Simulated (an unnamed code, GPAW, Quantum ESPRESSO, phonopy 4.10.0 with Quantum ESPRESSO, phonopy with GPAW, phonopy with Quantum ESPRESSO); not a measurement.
# CaO (Lime): zone-centre modes from displaced atoms

Aim: the zone-centre modes of CaO (Lime) from the forces on displaced atoms, in more than one program.

Method: DFT PBE, scalar-relativistic, plane waves, PseudoDojo norm-conserving pseudopotentials (first level), in Quantum ESPRESSO 7.5.

**1. Starting point**

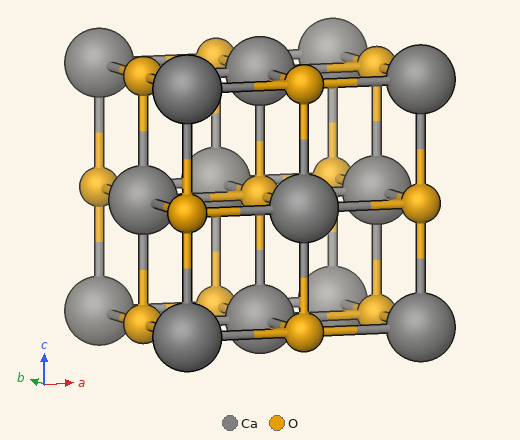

Start, viewed slightly off an axis; calcium grey, oxygen orange. This picture shows the conventional cell, with its axes. Some periodic images of atoms are drawn too.

Coordinates:

```cif
data_structure
_symmetry_space_group_name_H-M 'Fm-3m'
_symmetry_Int_Tables_number 225
_cell_length_a 4.8130
_cell_length_b 4.8130
_cell_length_c 4.8130
_cell_angle_alpha 90.000
_cell_angle_beta 90.000
_cell_angle_gamma 90.000
_cell_volume 111.49
loop_
_atom_site_label
_atom_site_type_symbol
_atom_site_symmetry_multiplicity
_atom_site_Wyckoff_symbol
_atom_site_fract_x
_atom_site_fract_y
_atom_site_fract_z
_atom_site_occupancy
Ca1 Ca 4 a 0.00000 0.00000 0.00000 1
O1 O 4 b 0.00000 0.50000 0.00000 1
```

**2. A probe with smearing**

A cheap run with smearing and empty bands tells whether the crystal has a gap, which sets the smearing width and the k meshes later on.

This step: DFT PBE, scalar-relativistic, plane waves, PAW (unnamed code).

input.yaml reads:

```yaml
crystal:
  lattice:
    - [-2.4065, 0.0, 2.4065]
    - [0.0, 2.4065, 2.4065]
    - [-2.4065, 2.4065, 0.0]
  atoms:
    - { symbol: Ca, position: [0.0, 0.0, 0.0] }
    - { symbol: O, position: [0.5, 0.5, 0.5] }
kpoints:
  mp_grid: { grid: [6, 6, 6] }
hamiltonian:
  xc: pbe
scf:
  occupations: { method: gaussian, width: 0.1 }
output:
  forces: true
  stress: true
  eigenvalues: true
```

Started as:

```bash
dft run input.yaml --threads 2 --pin off --max-ram 5120MiB --backend cpu --events-out ev --progress --plain --runs-dir out
```

Numbers of over 12 decimals in the logs are rounded to 6 here.

Log:

```text
Engine: dft, x86_64-unknown-linux-gnu
Pseudopotentials: kind: paw
Pseudopotential: Ca, paw, valence charge 10, recommended cutoff 420 eV (normal), Ca.paw
Pseudopotential: O, paw, valence charge 6, recommended cutoff 420 eV (normal), O.paw
Functional definition: PBE
  parameter kappa = 0.804
  parameter beta = 0.066725
  exchange = pbe_x(kappa = kappa, mu = beta*pi^2/3)
  correlation = pbe_c(beta = beta)
Crystal: 2 atoms, lattice volume = 27.873 Å³
Basis set: ecut = 420 eV, 537 PW (Γ), exchange–correlation on 48×48×48 points (8 copies of the dense FFT grid, shifted against one another)
Bands: 12, of which v1, the nominal top of the filled ones, is band 8 counted from 1 (7 counted from 0)
Symmetry: 48 space group operations
Space group: Fm-3m (ITA 225), of the structure as read, at distance tolerance 3.0e-5 Å
k-points: 16 of 216
Non-local potential: Ca, projectors of the file, l = 0: 3, l = 1: 2, l = 2: 2
[...]
E_aug_tail   = 0.002430  (compensation charges beyond the density's cutoff)
  E_ewald      = -1128.379897
  E_smearing   = -0.000000  (= −TS)
  E_closure    = 0.000000  (closes the sum)
  Σ components = -2387.721440   (vs F -2387.721440, Δ=0.00e0)
--- Forces (eV/Å), atoms counted from 1 ---
  atom   1  Ca     0.00000000     0.00000000    -0.00000000
  atom   2  O     -0.00000000    -0.00000000    -0.00000000
  max |Σ_I F_I| component: 1.21e-29 eV/Å
--- Stress (GPa, compression-positive) ---
        1.197034       0.000000      -0.000000
        0.000000       1.197034      -0.000000
        0.000000      -0.000000       1.197034
  P = ⅓ Tr σ = 1.1970 GPa (11.970 kbar)
--- Band table (eV; the first three rows and the last of 16) ---
  k-point 0: bands = [... 4 lower, -7.8595, 7.6489, 7.6489, 7.6489, 12.3462, 13.8763, 13.8763, 13.8763]
  k-point 1: bands = [... 4 lower, -7.5065, 6.7975, 7.3050, 7.3050, 13.4498, 13.8520, 14.3295, 14.3295]
  k-point 2: bands = [... 4 lower, -6.9378, 5.5513, 6.7206, 6.7206, 14.1772, 15.3677, 15.3706, 15.3706]
  k-point 15: bands = [... 4 lower, -7.3398, 6.4398, 6.5873, 6.8438, 12.6772, 15.3025, 15.9620, 17.1611]
[key lines of the parts left out:]
SCF converged after 7 iterations
Free energy (F): -2387.721440 eV
Fermi energy:    9.476791 eV
```

Run time: 4.7 s. Hardware: 2 threads of Intel Xeon Platinum 8259CL at 2.50GHz (Skylake/Cascade Lake), shared host; peak memory 0.3 GiB; 4.9 s of CPU time.

Numbers from this step:

| Quantity | Value |
| --- | --- |
| pressure | 1.197 GPa |
| gap on the k-mesh | 3.656 eV |
| volume per atom | 13.94 Å³ |

A gap of 3.7 eV opens on this mesh, so the crystal is taken as an insulator; the start stands at 1.2 GPa.

**3. Relaxing the cell, Quantum ESPRESSO PBE**

A level has its own equilibrium cell, which is sought here; levels that aren't relaxed below take the first one's cell. Plane waves with PseudoDojo NC potentials: the basis doesn't move with the atoms and converges with the cutoff.

This step: DFT PBE, scalar-relativistic, plane waves, PseudoDojo norm-conserving pseudopotentials (Quantum ESPRESSO 7.5).

relax.py reads:

```python
import os
import numpy as np
from ase.io import read, write
from ase.calculators.espresso import Espresso, EspressoProfile
from ase.constraints import FixSymmetry
from ase.optimize import BFGS
from ase.filters import FrechetCellFilter

def calculator(label):
    return Espresso(profile=EspressoProfile(command='mpirun -n 2 pw.x -nk 2', pseudo_dir=os.path.abspath('pseudo')), directory=label,
                    pseudopotentials={'Ca': 'Ca.upf', 'O': 'O.upf'}, kpts=(8, 8, 8),
                    input_data=dict(ecutwfc=88.0, ecutrho=352.0, occupations='smearing', smearing='gaussian', degauss=0.002, conv_thr=1e-10,
                                    mixing_beta=0.7, electron_maxstep=200, tprnfor=True, tstress=True))

atoms = read('POSCAR')
atoms.set_constraint(FixSymmetry(atoms, symprec=1e-3))
atoms.calc = calculator('relax')
opt = BFGS(FrechetCellFilter(atoms), trajectory='relax.traj')
if not opt.run(fmax=0.002, steps=80):
    raise RuntimeError('relaxation not converged')
print('cell', atoms.cell.cellpar().round(4), 'volume per atom', round(atoms.get_volume() / len(atoms), 4))
```

POSCAR reads:

```
Ca O 
 1.0000000000000000
    -2.4064999999999999    0.0000000000000000    2.4064999999999999
     0.0000000000000000    2.4064999999999999    2.4064999999999999
    -2.4064999999999999    2.4064999999999999    0.0000000000000000
 Ca  O  
   1   1
Direct
 -0.0000000000000000  0.0000000000000000 -0.0000000000000000
  0.5000000000000000  0.5000000000000000  0.5000000000000000
```

Started as:

```bash
python relax.py
```

Log:

```text
[clock times left out]
Step          Energy          fmax
BFGS:    0    -1507.163366        0.079054
BFGS:    1    -1507.163608        0.063076
BFGS:    2    -1507.164043        0.000684
cell [ 3.4128  3.4128  3.4128 60.     60.     60.    ] volume per atom 14.0539
```

Step by step:

```tsv
step	energy less that of the first step (eV)	volume (Å³)
1	0.0000	27.87
2	-0.0002	27.92
3	-0.0007	28.11
```

```tsv
conventional cell, symmetrised	before	after	change
a (Å)	4.813	4.826	+0.3 %
b (Å)	4.813	4.826	+0.3 %
c (Å)	4.813	4.826	+0.3 %
volume (Å³/atom)	13.94	14.05	+0.8 %
```

The relaxed structure:

```xyz
2
Lattice="-2.4132 0.0000 2.4132 0.0000 2.4132 2.4132 -2.4132 2.4132 0.0000" Properties=species:S:1:pos:R:3 pbc="T T T"
Ca    0.0000    0.0000    0.0000
O    -2.4132    2.4132    2.4132
```

Worked out from the results:

* volume per atom: 14.05 Å³

The cutoff is raised for this step, since the stress converges more slowly than the forces and a low one would shrink the cell.

**4. Displaced cells, Quantum ESPRESSO PBE (own cell)**

At the zone centre all cells move alike, so single atoms of the unit cell are moved, by 0.02 Å along the few directions that symmetry leaves unlike.

forces.py reads:

```python
import os
import numpy as np
from ase.io import read, write
from ase.calculators.espresso import Espresso, EspressoProfile
from glob import glob

def calculator(label):
    return Espresso(profile=EspressoProfile(command='mpirun -n 2 pw.x -nk 2', pseudo_dir=os.path.abspath('pseudo')), directory=label,
                    pseudopotentials={'Ca': 'Ca.upf', 'O': 'O.upf'}, kpts=(8, 8, 8),
                    input_data=dict(ecutwfc=72.0, ecutrho=288.0, occupations='smearing', smearing='gaussian', degauss=0.002, conv_thr=1e-10,
                                    mixing_beta=0.7, electron_maxstep=200, tprnfor=True, tstress=False))

forces = []
for name in sorted(glob('POSCAR-*')):
    atoms = read(name, format='vasp')
    atoms.calc = calculator(name.replace('POSCAR', 'disp'))
    forces.append(atoms.get_forces())
    print(name, 'energy', round(atoms.get_potential_energy(), 6), 'eV  largest force', round(float(abs(forces[-1]).max()), 5), 'eV/A', flush=True)
np.save('forces.npy', np.array(forces))
```

POSCAR reads:

```
Ca O 
 1.0000000000000000
    -2.4132327000000005    0.0000000000000000    2.4132327000000005
     0.0000000000000000    2.4132327000000027    2.4132327000000009
    -2.4132327000000009    2.4132327000000027    0.0000000000000000
 Ca  O  
   1   1
Direct
 -0.0000000000000000  0.0000000000000000 -0.0000000000000000
  0.5000000000000001  0.5000000000000000  0.5000000000000000
```

displace.py reads:

```python
import phonopy
from phonopy.interface.calculator import read_crystal_structure, write_supercells_with_displacements

cell, info = read_crystal_structure('POSCAR', interface_mode='vasp')
ph = phonopy.Phonopy(cell, supercell_matrix=[1, 1, 1], primitive_matrix='P')
ph.generate_displacements(distance=0.02)
write_supercells_with_displacements('vasp', ph.supercell, ph.supercells_with_displacements)
ph.save('phonopy_disp.yaml')
print(len(ph.supercells_with_displacements), 'displaced supercells of', len(ph.supercell), 'atoms')
```

Started as:

```bash
python displace.py
python forces.py
```

Log:

```text
POSCAR-001 energy -1507.154507 eV  largest force 0.03886 eV/A
POSCAR-002 energy -1507.154507 eV  largest force 0.03885 eV/A
```

The largest force component is 0.039 eV/Å.

**5. From forces to phonons, Quantum ESPRESSO PBE (own cell)**

Forces over shifts give the constants, symmetry fills in the rest, and the drift of the forces is removed so that the acoustic modes vanish at Γ.

phonons.py reads:

```python
import numpy as np
import phonopy

ph = phonopy.load('phonopy_disp.yaml', produce_fc=False, is_nac=False)
f = np.load('forces.npy')
ph.forces = f - f.mean(axis=1, keepdims=True)
ph.produce_force_constants()
ph.symmetrize_force_constants()
ph.run_qpoints([[0, 0, 0]])
print('THz', np.round(ph.qpoints.frequencies[0], 3))
ph.set_irreps([0, 0, 0], degeneracy_tolerance=0.05)
ph.show_irreps()
```

Started as:

```bash
python phonons.py
```

Log:

```text
THz [-0.     0.     0.     7.663  7.663  7.663]

-------------------------------
  Irreducible representations
-------------------------------
q-point: [0. 0. 0.]
Point group: m-3m
Point group at q-point: m-3m

Original rotation matrices:

     1         2         3         4         5         6
 --------  --------  --------  --------  --------  --------
  1  0  0  -1  0  0   1  1  1  -1 -1 -1   0  1  0   0 -1  0
  0  1  0   0 -1  0   0  0 -1   0  0  1   1  0  0  -1  0  0
  0  0  1   0  0 -1  -1  0  0   1  0  0  -1 -1 -1   1  1  1

     7         8         9        10        11        12
 --------  --------  --------  --------  --------  --------
  0  0 -1   0  0  1   0  0  1   0  0 -1  -1  0  0   1  0  0
  1  1  1  -1 -1 -1  -1 -1 -1   1  1  1   0 -1  0   0  1  0
  0 -1  0   0  1  0   1  0  0  -1  0  0   1  1  1  -1 -1 -1

    13        14        15        16        17        18
 --------  --------  --------  --------  --------  --------
 -1 -1 -1   1  1  1   0 -1  0   0  1  0   0  0  1   0  0 -1
  0  0  1   0  0 -1  -1  0  0   1  0  0   0  1  0   0 -1  0
  0  1  0   0 -1  0   0  0 -1   0  0  1  -1 -1 -1   1  1  1

    19        20        21        22        23        24
 --------  --------  --------  --------  --------  --------
 -1  0  0   1  0  0  -1 -1 -1   1  1  1   0 -1  0   0  1  0
  0  0 -1   0  0  1   1  0  0  -1  0  0   1  1  1  -1 -1 -1
  0 -1  0   0  1  0   0  0  1   0  0 -1  -1  0  0   1  0  0

    25        26        27        28        29        30
 --------  --------  --------  --------  --------  --------
  1  0  0  -1  0  0   1  1  1  -1 -1 -1   0  1  0   0 -1  0
 -1 -1 -1   1  1  1   0 -1  0   0  1  0   0  0  1   0  0 -1
  0  1  0   0 -1  0   0  0 -1   0  0  1   1  0  0  -1  0  0

    31        32        33        34        35        36
 --------  --------  --------  --------  --------  --------
  0  0 -1   0  0  1  -1 -1 -1   1  1  1   0 -1  0   0  1  0
[...]
37        38        39        40        41        42
 --------  --------  --------  --------  --------  --------
[...]
43        44        45        46        47        48
 --------  --------  --------  --------  --------  --------
[...]
Transformation matrix:

-0.500  0.000 -0.500
 0.000  0.500  0.500
 0.500  0.500 -0.000

Rotation matrices after transformation matrix:

     E         i        C4        S4       C4^2       sgh
 --------  --------  --------  --------  --------  --------
[...]
C4        S4       C4^2       sgh       C2        sgd
 --------  --------  --------  --------  --------  --------
[...]
C4^2       sgh       C2        sgd       C3        S6
 --------  --------  --------  --------  --------  --------
[...]
C2        sgd       C3        S6        C4        S4
 --------  --------  --------  --------  --------  --------
[...]
C3        S6        C2        sgd       C3        S6
 --------  --------  --------  --------  --------  --------
[...]
C4        S4        C3        S6        C4        S4
 --------  --------  --------  --------  --------  --------
[...]
0  1  0   0 -1  0   0  0  1   0  0 -1   0  0  1   0  0 -1
  1  0  0  -1  0  0   1  0  0  -1  0  0   0 -1  0   0  1  0

    C3        S6        C2        sgd       C3        S6
 --------  --------  --------  --------  --------  --------
  0 -1  0   0  1  0  -1  0  0   1  0  0   0 -1  0   0  1  0
  0  0  1   0  0 -1   0  0  1   0  0 -1   0  0 -1   0  0  1
 -1  0  0   1  0  0   0  1  0   0 -1  0   1  0  0  -1  0  0

    C2        sgd       C3        S6        C4        S4
 --------  --------  --------  --------  --------  --------
 -1  0  0   1  0  0   0  1  0   0 -1  0   1  0  0  -1  0  0
  0  0 -1   0  0  1   0  0 -1   0  0  1   0  0 -1   0  0  1
  0 -1  0   0  1  0  -1  0  0   1  0  0   0  1  0   0 -1  0

Character table:

  1 (  -0.000): T1u
    ( 3,   0.0) ( 3, 180.0) ( 1,   0.0) ( 1, 180.0) ( 1, 180.0) ( 1,   0.0)
    ( 1,   0.0) ( 1, 180.0) ( 1, 180.0) ( 1,   0.0) ( 1, 180.0) ( 1,   0.0)
    ( 1, 180.0) ( 1,   0.0) ( 1, 180.0) ( 1,   0.0) ( 0,   0.0) ( 0,   0.0)
    ( 1, 180.0) ( 1,   0.0) ( 0,   0.0) ( 0,   0.0) ( 1,   0.0) ( 1, 180.0)
    ( 0,   0.0) ( 0,   0.0) ( 1, 180.0) ( 1,   0.0) ( 0,   0.0) ( 0,   0.0)
    ( 1,   0.0) ( 1, 180.0) ( 0,   0.0) ( 0,   0.0) ( 1,   0.0) ( 1, 180.0)
    ( 0,   0.0) ( 0,   0.0) ( 1, 180.0) ( 1,   0.0) ( 0,   0.0) ( 0,   0.0)
    ( 1, 180.0) ( 1,   0.0) ( 0,   0.0) ( 0,   0.0) ( 1,   0.0) ( 1, 180.0)

  4 (   7.663): T1u
    ( 3,   0.0) ( 3, 180.0) ( 1,   0.0) ( 1, 180.0) ( 1, 180.0) ( 1,   0.0)
    ( 1,   0.0) ( 1, 180.0) ( 1, 180.0) ( 1,   0.0) ( 1, 180.0) ( 1,   0.0)
    ( 1, 180.0) ( 1,   0.0) ( 1, 180.0) ( 1,   0.0) ( 0,   0.0) ( 0,   0.0)
    ( 1, 180.0) ( 1,   0.0) ( 0,   0.0) ( 0,   0.0) ( 1,   0.0) ( 1, 180.0)
    ( 0,   0.0) ( 0,   0.0) ( 1, 180.0) ( 1,   0.0) ( 0,   0.0) ( 0,   0.0)
    ( 1,   0.0) ( 1, 180.0) ( 0,   0.0) ( 0,   0.0) ( 1,   0.0) ( 1, 180.0)
    ( 0,   0.0) ( 0,   0.0) ( 1, 180.0) ( 1,   0.0) ( 0,   0.0) ( 0,   0.0)
    ( 1, 180.0) ( 1,   0.0) ( 0,   0.0) ( 0,   0.0) ( 1,   0.0) ( 1, 180.0)
```

Numbers from this step:

| Quantity | Value |
| --- | --- |
| highest optical zone-centre mode (no LO-TO term) | 255.6 cm⁻¹ |
| lowest optical zone-centre mode | 255.6 cm⁻¹ |

No LO-TO term; unit eigenvectors of the mass-weighted matrix. The modes at Γ (shares of kinetic energy by element, %):

```tsv
mode	frequency (cm⁻¹)	symmetry	Ca %	O %
1	0.0	T1u	71	29
2	0.0	T1u	71	29
3	0.0	T1u	71	29
4	255.6	T1u	29	71
5	255.6	T1u	29	71
6	255.6	T1u	29	71
```

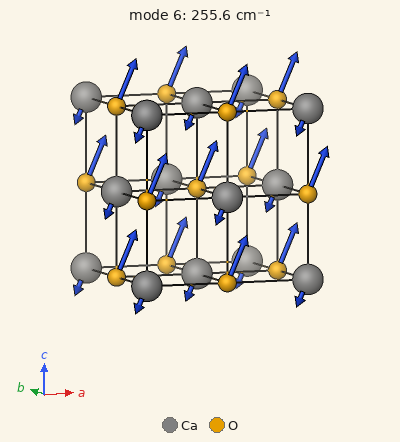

Displacement patterns of mode 6 at Γ; arrows are exaggerated. Some periodic images of atoms are drawn too.

The lowest optical mode at Γ lies at 256 cm⁻¹.

**6. The level's own cell, GPAW PBE**

A level has its own equilibrium cell, which is sought here; levels that aren't relaxed below take the first one's cell. Plane waves don't move with the atoms and converge with the cutoff; the PAW setups add fixed atomic parts.

This step: DFT PBE, scalar-relativistic, plane waves, GPAW PAW setups (GPAW 26.7.0).

relax.py reads:

```python
import os
import numpy as np
from ase.io import read, write
from gpaw import GPAW, PW, FermiDirac
from ase.constraints import FixSymmetry
from ase.optimize import BFGS
from ase.filters import FrechetCellFilter

def calculator(label):
    return GPAW(mode=PW(850), xc='PBE', kpts={'size': (8, 8, 8), 'gamma': True}, occupations=FermiDirac(0.01),
                convergence={'forces': 1e-4, 'density': 1e-7}, maxiter=200, txt=label + '.txt')

atoms = read('POSCAR')
atoms.set_constraint(FixSymmetry(atoms, symprec=1e-3))
atoms.calc = calculator('relax')
opt = BFGS(FrechetCellFilter(atoms), trajectory='relax.traj')
if not opt.run(fmax=0.002, steps=80):
    raise RuntimeError('relaxation not converged')
print('cell', atoms.cell.cellpar().round(4), 'volume per atom', round(atoms.get_volume() / len(atoms), 4))
```

POSCAR is that of step 4.

Started as:

```bash
mpirun -n 2 gpaw python relax.py
```

Log:

```text
[clock times left out]
Step          Energy          fmax
BFGS:    0      -13.117072        0.077900
BFGS:    1      -13.117310        0.062136
BFGS:    2      -13.117739        0.000675
cell [ 3.4222  3.4222  3.4222 60.     60.     60.    ] volume per atom 14.1703
cell [ 3.4222  3.4222  3.4222 60.     60.     60.    ] volume per atom 14.1703
```

Hardware: 2 MPI ranks.

Relaxation path:

```tsv
step	energy less that of the first step (eV)	volume (Å³)
1	0.0000	28.11
2	-0.0002	28.15
3	-0.0007	28.34
```

```tsv
conventional cell, symmetrised	before	after	change
a (Å)	4.826	4.840	+0.3 %
b (Å)	4.826	4.840	+0.3 %
c (Å)	4.826	4.840	+0.3 %
volume (Å³/atom)	14.05	14.17	+0.8 %
```

Final coordinates:

```cif
data_structure
_symmetry_space_group_name_H-M 'P 1'
_symmetry_Int_Tables_number 1
_cell_length_a 3.4222
_cell_length_b 3.4222
_cell_length_c 3.4222
_cell_angle_alpha 60.000
_cell_angle_beta 60.000
_cell_angle_gamma 60.000
_cell_volume 28.34
loop_
_atom_site_label
_atom_site_type_symbol
_atom_site_fract_x
_atom_site_fract_y
_atom_site_fract_z
_atom_site_occupancy
Ca1 Ca 0.00000 0.00000 0.00000 1
O2 O 0.50000 0.50000 0.50000 1
```

Numbers from this step:

```yaml
volume_per_atom: 14.17 Å³
```

Its volume is 0.8 % above that of the first level. The cutoff is raised for this step, since the stress converges more slowly than the forces and a low one would shrink the cell.

**7. Displaced cells, GPAW PBE (own cell)**

forces.py reads:

```python
import os
import numpy as np
from ase.io import read, write
from gpaw import GPAW, PW, FermiDirac
from glob import glob
from ase.parallel import parprint, world

def calculator(label):
    return GPAW(mode=PW(500), xc='PBE', kpts={'size': (8, 8, 8), 'gamma': True}, occupations=FermiDirac(0.01),
                convergence={'forces': 1e-4, 'density': 1e-7}, maxiter=200, txt=label + '.txt')

forces = []
for name in sorted(glob('POSCAR-*')):
    atoms = read(name, format='vasp')
    atoms.calc = calculator(name.replace('POSCAR', 'disp'))
    forces.append(atoms.get_forces())
    parprint(name, 'energy', round(atoms.get_potential_energy(), 6), 'eV  largest force', round(float(abs(forces[-1]).max()), 5), 'eV/A', flush=True)
if world.rank == 0:
    np.save('forces.npy', np.array(forces))
```

POSCAR reads:

```
Ca O 
 1.0000000000000000
    -2.4198775999999991    0.0000000000000000    2.4198775999999995
     0.0000000000000000    2.4198776000000000    2.4198775999999995
    -2.4198775999999991    2.4198775999999995    0.0000000000000000
 Ca  O  
   1   1
Direct
  0.0000000000000000  0.0000000000000000 -0.0000000000000000
  0.5000000000000001  0.4999999999999999  0.5000000000000000
```

displace.py is that of step 4.

Started as:

```bash
python displace.py
mpirun -n 2 gpaw python forces.py
```

Log:

```text
POSCAR-001 energy -12.688996 eV  largest force 0.04023 eV/A
POSCAR-002 energy -12.688991 eV  largest force 0.04056 eV/A
```

Worked out from the results:

| Quantity | Value |
| --- | --- |
| net force left over, by displaced cell | 1.00e-5, 3.30e-4 eV/Å |

The largest force component is 0.041 eV/Å. The forces are taken at 500 eV, well under the cutoff of the relaxation, so they carry a larger basis error.

[end of part 1 of 2]

[Host names and launcher messages were left out of these logs when they were recorded.]

[Logs are printed without paths, hosts, clocks, repeated set-up lines and the standing remarks that a program may print on its own settings, such as how far it seeks lower states.]

[Hosts, paths, dates, database ids (printed as entryN), source tags and the programs' standing remarks are cut or masked in the printed files.]
